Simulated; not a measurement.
**Single-point calculation of BN (part 1 of 2)**

The run: single-point calculation of BN (R3m, 64 atoms in the cell). Method and program: DFT PBE, scalar-relativistic, plane waves, PAW, no spin polarisation.

The structure derives from a Materials Project entry.

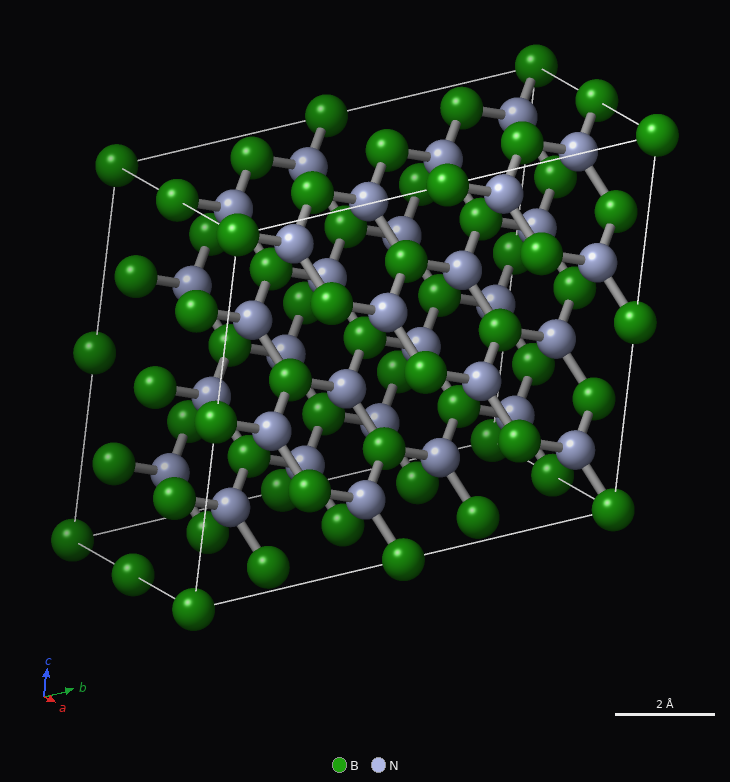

Fig. 1: The input geometry (ball-and-stick view of the cell of the calculation, seen slightly off an axis). Near neighbours in the crystal (not all of them lie inside the picture): B has 3 N at 1.44 Å; N has 3 B at 1.44 Å.

### Input
```yaml
crystal:
  lattice:
    - [-5.004487, -2.889342, 6.745869]
    - [5.004487, -2.889342, 6.745869]
    - [0.0, 5.778684, 6.745869]
  atoms:
    - { symbol: B, position: [0.999836, 0.499836, 0.499836] }
    - { symbol: B, position: [0.249836, 0.749836, 0.499836] }
    - { symbol: B, position: [0.249836, 0.499836, 0.749836] }
    - { symbol: B, position: [0.499836, 0.499836, 0.499836] }
    - { symbol: B, position: [0.749836, 0.749836, 0.499836] }
    - { symbol: B, position: [0.999836, 0.999836, 0.499836] }
    - { symbol: B, position: [0.249836, 0.249836, 0.499836] }
    - { symbol: B, position: [0.749836, 0.499836, 0.749836] }
    - { symbol: B, position: [0.999836, 0.749836, 0.749836] }
    - { symbol: B, position: [0.249836, 0.999836, 0.749836] }
    - { symbol: B, position: [0.999836, 0.499836, 0.999836] }
    - { symbol: B, position: [0.249836, 0.749836, 0.999836] }
    - { symbol: B, position: [0.249836, 0.499836, 0.249836] }
    - { symbol: B, position: [0.499836, 0.999836, 0.499836] }
    - { symbol: B, position: [0.749836, 0.249836, 0.499836] }
    - { symbol: B, position: [0.499836, 0.749836, 0.749836] }
    - { symbol: B, position: [0.749836, 0.999836, 0.749836] }
    - { symbol: B, position: [0.999836, 0.249836, 0.749836] }
    - { symbol: B, position: [0.499836, 0.499836, 0.999836] }
    - { symbol: B, position: [0.749836, 0.749836, 0.999836] }
    - { symbol: B, position: [0.999836, 0.999836, 0.999836] }
    - { symbol: B, position: [0.249836, 0.249836, 0.999836] }
    - { symbol: B, position: [0.749836, 0.499836, 0.249836] }
    - { symbol: B, position: [0.999836, 0.749836, 0.249836] }
    - { symbol: B, position: [0.249836, 0.999836, 0.249836] }
    - { symbol: B, position: [0.499836, 0.249836, 0.749836] }
    - { symbol: B, position: [0.499836, 0.999836, 0.999836] }
    - { symbol: B, position: [0.749836, 0.249836, 0.999836] }
    - { symbol: B, position: [0.499836, 0.749836, 0.249836] }
    - { symbol: B, position: [0.749836, 0.999836, 0.249836] }
    - { symbol: B, position: [0.999836, 0.249836, 0.249836] }
    - { symbol: B, position: [0.499836, 0.249836, 0.249836] }
    - { symbol: "N", position: [0.666381, 0.166381, 0.166381] }
    - { symbol: "N", position: [0.916381, 0.416381, 0.166381] }
    - { symbol: "N", position: [0.916381, 0.166381, 0.416381] }
    - { symbol: "N", position: [0.166381, 0.166381, 0.166381] }
    - { symbol: "N", position: [0.416381, 0.416381, 0.166381] }
    - { symbol: "N", position: [0.666381, 0.666381, 0.166381] }
    - { symbol: "N", position: [0.916381, 0.916381, 0.166381] }
    - { symbol: "N", position: [0.416381, 0.166381, 0.416381] }
    - { symbol: "N", position: [0.666381, 0.416381, 0.416381] }
    - { symbol: "N", position: [0.916381, 0.666381, 0.416381] }
    - { symbol: "N", position: [0.666381, 0.166381, 0.666381] }
    - { symbol: "N", position: [0.916381, 0.416381, 0.666381] }
    - { symbol: "N", position: [0.916381, 0.166381, 0.916381] }
    - { symbol: "N", position: [0.166381, 0.666381, 0.166381] }
    - { symbol: "N", position: [0.416381, 0.916381, 0.166381] }
    - { symbol: "N", position: [0.166381, 0.416381, 0.416381] }
    - { symbol: "N", position: [0.416381, 0.666381, 0.416381] }
    - { symbol: "N", position: [0.666381, 0.916381, 0.416381] }
    - { symbol: "N", position: [0.166381, 0.166381, 0.666381] }
    - { symbol: "N", position: [0.416381, 0.416381, 0.666381] }
    - { symbol: "N", position: [0.666381, 0.666381, 0.666381] }
    - { symbol: "N", position: [0.916381, 0.916381, 0.666381] }
    - { symbol: "N", position: [0.416381, 0.166381, 0.916381] }
    - { symbol: "N", position: [0.666381, 0.416381, 0.916381] }
    - { symbol: "N", position: [0.916381, 0.666381, 0.916381] }
    - { symbol: "N", position: [0.166381, 0.916381, 0.416381] }
    - { symbol: "N", position: [0.166381, 0.666381, 0.666381] }
    - { symbol: "N", position: [0.416381, 0.916381, 0.666381] }
    - { symbol: "N", position: [0.166381, 0.416381, 0.916381] }
    - { symbol: "N", position: [0.416381, 0.666381, 0.916381] }
    - { symbol: "N", position: [0.666381, 0.916381, 0.916381] }
    - { symbol: "N", position: [0.166381, 0.916381, 0.916381] }
basis:
  ecutwfc: 420
  fft_grid_basis: typed
kpoints:
  mp_grid: { grid: [3, 3, 3] }
hamiltonian:
  xc: pbe
  pseudopotentials: { kind: paw }
scf:
  occupations: { method: gaussian, width: 0.05 }
output:
  forces: true
  stress: false
  eigenvalues: true
  bader: false
  write_density: true
  volumetric_format: npy
```

Run as:
```bash
dft run input.yaml --threads 4 --pin off --max-ram 10240MiB --backend cpu --events-out ev --progress --plain --runs-dir out
```

### What the program printed
```
Engine: dft, aarch64-unknown-linux-gnu
Pseudopotentials: kind: paw
Pseudopotential: B, paw, valence charge 3, recommended cutoff 420 eV (normal), B.paw
Pseudopotential: N, paw, valence charge 5, recommended cutoff 420 eV (normal), N.paw
Functional definition: PBE
  parameter kappa = 0.804
  parameter beta = 0.06672455060314922
  exchange = pbe_x(kappa = kappa, mu = beta*pi^2/3)
  correlation = pbe_c(beta = beta)
Crystal: 64 atoms, lattice volume = 585.258 Å³
Basis set: ecut = 420 eV, 11429 PW (Γ), exchange–correlation on 120×120×120 points (8 copies of the dense FFT grid, shifted against one another)
Bands: 192, of which v1, the nominal top of the filled ones, is band 128 counted from 1 (127 counted from 0)
Symmetry: 192 space group operations
Space group: R3m (ITA 160), of the structure as read, at distance tolerance 8.4e-5 Å
k-points: 6 of 27 (time reversal used)
Non-local potential: B, projectors of the file, l = 0: 2, l = 1: 2, l = 2: 1
Non-local potential: N, projectors of the file, l = 0: 2, l = 1: 2, l = 2: 1
PAW form: soft (Blöchl's): semilocal exchange-correlation on the pseudo side does not see the compensation charge
PAW one-centre angular grid: B, 110 points (default); XC on 64 Gauss nodes
PAW one-centre angular grid: N, 110 points (default); XC on 64 Gauss nodes
Initial density: superposition of atomic densities (neutral atoms: chi_scale 0, normalization atom), corrected by the library's trained network
Initial wavefunctions: pseudopotential atomic-orbital guess
Functional: x = pbe(κ = 0.804, μ = 0.2195149727645171), c = pbe(β = 0.06672455060314922)
SCF iter   1: F=—  HF=-17357.036880 eV  |F-HF|=—  |Δ(HF+E_count)|=         —  Δρ=1.75e-3  dr2=6.93e-3  ethr=1.77e-3  ⟨swp⟩=6.3  Hψ=5302  notcnv=0  defer=162
preconditioner: auto → Resta (q_TF=auto, 2.377 Å⁻¹)  ε∞=3.4  [insulator: Δε(μ)=4.278 eV  Ē_g=15.779 eV  σ=0.050 eV  W_gap=1.00  n_scr=142 (ndim 8)  ℏωp=24.6 eV  f_vac=0.005  D(μ)=0.00/eV (n_scr^D=0)  ε∞_Penn≈3.4]
SCF iter   2: F=—  HF=-17357.056265 eV  |F-HF|=—  |Δ(HF+E_count)|=   1.94e-2  Δρ=8.38e-4  dr2=8.14e-4  ethr=2.71e-6  ⟨swp⟩=2.0  Hψ=2094  notcnv=0  defer=227
SCF iter   3: F=—  HF=-17357.062475 eV  |F-HF|=—  |Δ(HF+E_count)|=   6.21e-3  Δρ=3.31e-4  dr2=1.82e-4  ethr=3.18e-7  ⟨swp⟩=2.0  Hψ=1574  notcnv=0  defer=1
automatic band count: iteration 3 solves 148 bands in place of 192: the levels show a gap, and the empty bands left out lie too high to hold charge; the band table lists the bands solved (type scf.n_extra_bands for more)
SCF iter   4: F=—  HF=-17357.063603 eV  |F-HF|=—  |Δ(HF+E_count)|=   1.13e-3  Δρ=3.82e-5  dr2=1.09e-5  ethr=7.11e-8  ⟨swp⟩=2.0  Hψ=1574  notcnv=0  defer=1
SCF iter   5: F=—  HF=-17357.064919 eV  |F-HF|=—  |Δ(HF+E_count)|=   1.32e-3  Δρ=8.60e-6  dr2=3.71e-7  ethr=4.25e-9  ⟨swp⟩=2.0  Hψ=1574  notcnv=0  defer=1
SCF iter   6: F=-17357.064920 eV  HF=-17357.064920 eV  |F-HF|=4.39e-8  |Δ(HF+E_count)|=   6.11e-7  Δρ=2.23e-6  dr2=1.38e-8  ethr=3.91e-11  ⟨swp⟩=8.2  Hψ=3476  notcnv=0
SCF 1 converged in 6 iterations: F = -17357.064920 eV  dr2 = 1.38e-8
  greatest PAW one-centre occupation: 0.798 electrons in one spin orbital (limit 2), on the N atom at site 63 (counted from 0), in its partial waves of l = 0
```

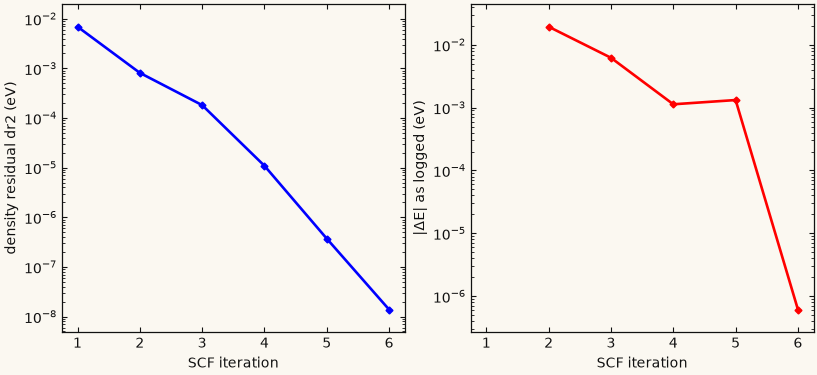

Fig. 2: Convergence of the self-consistent field: density residual dr2 and size of the energy change against the SCF iteration. The residual falls at every step.

```
SCF converged after 6 iterations
Free energy (F): -17357.064920 eV
Harris-Foulkes:  -17357.064920 eV  (|F-HF|=4.39e-8)
Internal energy: -17357.064920 eV  (E = F + TS)
E sigma→0 (E₀):  -17357.064920 eV
Fermi energy:    6.715662 eV
--- Per-component energies (eV) ---
  E_band       = -649.076609
  E_kinetic    = 5872.319685
  E_local      = -11349.838097  (includes V_loc(G=0)·N_el)
  E_nonlocal   = 1851.167845
  E_hartree    = 3685.154136
  E_xc         = -2951.346823
  E_vxc        = -3661.610807  (∫ρ·V_xc dr)
  E_paw        = -6618.605149  (= ΣΔE_a)
  E_vpaw       = -731.427370  (= ΣTr[D̂ρ^β])
  E_aug_tail   = 0.003138  (compensation charges beyond the density's cutoff)
  E_ewald      = -7845.919656
  E_smearing   = -0.000000  (= −TS)
  E_closure    = 0.000000  (closes the sum)
  Σ components = -17357.064920   (vs F -17357.064920, Δ=0.00e0)
--- Forces (eV/Å), atoms counted from 1 ---
  atom   1  B     -0.00000000    -0.00000000    -0.00300745
  atom   2  B     -0.00000000    -0.00000000    -0.00300745
  atom   3  B     -0.00000000    -0.00000000    -0.00300745
  atom   4  B     -0.00000000    -0.00000000    -0.00300745
  atom   5  B     -0.00000000    -0.00000000    -0.00300745
  atom   6  B     -0.00000000    -0.00000000    -0.00300745
  atom   7  B     -0.00000000    -0.00000000    -0.00300745
  atom   8  B     -0.00000000    -0.00000000    -0.00300745
  atom   9  B     -0.00000000    -0.00000000    -0.00300745
  atom  10  B     -0.00000000    -0.00000000    -0.00300745
  atom  11  B     -0.00000000    -0.00000000    -0.00300745
  atom  12  B     -0.00000000    -0.00000000    -0.00300745
  atom  13  B     -0.00000000    -0.00000000    -0.00300745
  atom  14  B     -0.00000000    -0.00000000    -0.00300745
  atom  15  B     -0.00000000    -0.00000000    -0.00300745
  atom  16  B      0.00000000    -0.00000000    -0.00300745
  atom  17  B     -0.00000000    -0.00000000    -0.00300745
  atom  18  B     -0.00000000    -0.00000000    -0.00300745
  atom  19  B     -0.00000000    -0.00000000    -0.00300745
  atom  20  B     -0.00000000    -0.00000000    -0.00300745
  atom  21  B     -0.00000000    -0.00000000    -0.00300745
  atom  22  B     -0.00000000    -0.00000000    -0.00300745
  atom  23  B     -0.00000000    -0.00000000    -0.00300745
  atom  24  B     -0.00000000    -0.00000000    -0.00300745
  atom  25  B     -0.00000000    -0.00000000    -0.00300745
  atom  26  B     -0.00000000    -0.00000000    -0.00300745
  atom  27  B     -0.00000000     0.00000000    -0.00300745
  atom  28  B     -0.00000000    -0.00000000    -0.00300745
  atom  29  B     -0.00000000    -0.00000000    -0.00300745
  atom  30  B     -0.00000000    -0.00000000    -0.00300745
  atom  31  B     -0.00000000    -0.00000000    -0.00300745
  atom  32  B     -0.00000000    -0.00000000    -0.00300745
  atom  33  N      0.00000000    -0.00000000     0.00300693
  atom  34  N      0.00000000     0.00000000     0.00300693
  atom  35  N      0.00000000     0.00000000     0.00300693
  atom  36  N      0.00000000     0.00000000     0.00300693
  atom  37  N      0.00000000     0.00000000     0.00300693
  atom  38  N      0.00000000     0.00000000     0.00300693
  atom  39  N      0.00000000     0.00000000     0.00300693
  atom  40  N      0.00000000    -0.00000000     0.00300693
  atom  41  N      0.00000000     0.00000000     0.00300693
  atom  42  N      0.00000000     0.00000000     0.00300693
  atom  43  N      0.00000000     0.00000000     0.00300693
  atom  44  N      0.00000000     0.00000000     0.00300693
  atom  45  N      0.00000000     0.00000000     0.00300693
  atom  46  N      0.00000000     0.00000000     0.00300693
  atom  47  N      0.00000000     0.00000000     0.00300693
  atom  48  N      0.00000000     0.00000000     0.00300693
  atom  49  N      0.00000000     0.00000000     0.00300693
  atom  50  N      0.00000000     0.00000000     0.00300693
  atom  51  N      0.00000000     0.00000000     0.00300693
  atom  52  N      0.00000000     0.00000000     0.00300693
  atom  53  N      0.00000000     0.00000000     0.00300693
  atom  54  N      0.00000000     0.00000000     0.00300693
  atom  55  N      0.00000000     0.00000000     0.00300693
  atom  56  N      0.00000000     0.00000000     0.00300693
  atom  57  N      0.00000000     0.00000000     0.00300693
  atom  58  N      0.00000000     0.00000000     0.00300693
  atom  59  N      0.00000000     0.00000000     0.00300693
  atom  60  N      0.00000000     0.00000000     0.00300693
  atom  61  N      0.00000000     0.00000000     0.00300693
```

Run time: the run behind this (64 atoms in its input) took 27 s of wall time on 4 threads of Arm Neoverse N1, with a peak memory of 2.3 GiB. The host was shared, and the program was a development build.
